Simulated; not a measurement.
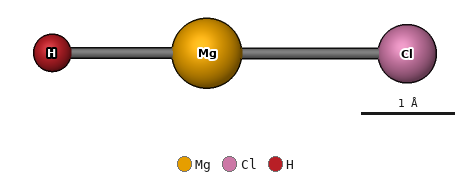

The input geometry (ball-and-stick view, seen at a tilt). Sticks mark near contacts. Bond lengths as drawn: Cl–Mg 2.19 Å and H–Mg 1.69 Å.

# MgHCl: single-point calculation

The run: single-point calculation of MgHCl. Method and program: RKS CAM-B3LYP-D4/def2-TZVPP.

The geometry comes from this level: PBE0-D4/def2-TZVP.

**Log**
```
Functional definition: CAM-B3LYP
  name "CAM-B3LYP"
  cite "Yanai, Tew & Handy, Chem. Phys. Lett. 393, 51 (2004) doi:10.1016/j.cplett.2004.06.011"
  cite "Iikura, Tsuneda, Yanai & Hirao, J. Chem. Phys. 115, 3540 (2001) doi:10.1063/1.1383587"
  cite "Becke, Phys. Rev. A 38, 3098 (1988) doi:10.1103/PhysRevA.38.3098"
  cite "Lee, Yang & Parr, Phys. Rev. B 37, 785 (1988) doi:10.1103/PhysRevB.37.785"
  cite "Vosko, Wilk & Nusair, Can. J. Phys. 58, 1200 (1980) doi:10.1139/p80-159"
  parameter alpha = 0.19
  parameter beta = 0.46
  parameter omega = 0.33/bohr
  parameter ac = 0.81
  # Exact exchange under (alpha + beta erf(omega r))/r, Becke's under what is left of 1/r.
  exchange = (1 - alpha - beta)*b88_x + beta*b88_x_sr(omega) + alpha*exact_x + beta*exact_x_lr(omega)
  correlation = (1 - ac)*vwn5_c + ac*lyp_c
660 factors; their error is unknown
159 factors; integrals over basis functions are off by at most 4.3e-5 eV
mean field evaluation 1: about -17984.7764 eV, gradient 1.8e1 eV
mean field evaluation 2: about -17985.1606 eV, gradient 1.8e1 eV
mean field evaluation 4: about -17985.7552 eV, gradient 2.3e-1 eV
mean field evaluation 8: about -17985.7949 eV, gradient 1.7e-2 eV
mean field -17985.79490062 eV, -660.9657713882 hartree, gradient 2.7e-5 eV, S^2 0.000000; 0 other end points of the search recorded, 0 dependent functions left out
reference -17985.79500736 eV, -660.9657753107 hartree; 15, 15 occupied and 73, 73 virtual orbitals, 660 factors
Total energy: -17985.82600562 eV, -660.9669144758 hartree
```

This output came from the following input.

**Input**
```yaml
crystal:
  periodic: [false, false, false]
  atoms:
    - {symbol: Mg, position_ang: [-1.927325, 0.906616, 0.131951]}
    - {symbol: Cl, position_ang: [-2.080014, 0.841190, -2.049154]}
    - {symbol: H, position_ang: [-1.809592, 0.957009, 1.813036]}
basis:
  gaussian: {orbitals: def2-TZVPP}
hamiltonian: {xc: {name: CAM-B3LYP}, dispersion: d4}
```

Launch command:
```bash
dft run in.yaml --threads 4 --pin off --events-out ev --progress --plain --max-ram 9574MiB
```

**Key numbers**

```tsv
quantity	value
outcome	converged
total energy	−17985.8260 eV
mean-field energy	−17985.7950 eV
dispersion energy	−0.0310 eV
SCF solution under orbital rotations	stable
hardware	4 threads of Oxide Virtual Turin-like, 27 GiB of memory available, shared host
peak memory	0.47 GiB
```

Timing: the CAM-B3LYP-D4/def2-TZVPP run behind this (3 atoms in its input) took 0.5 s of wall time on 4 threads of virtual AMD Turin. The machine was shared, and the program was a development build.
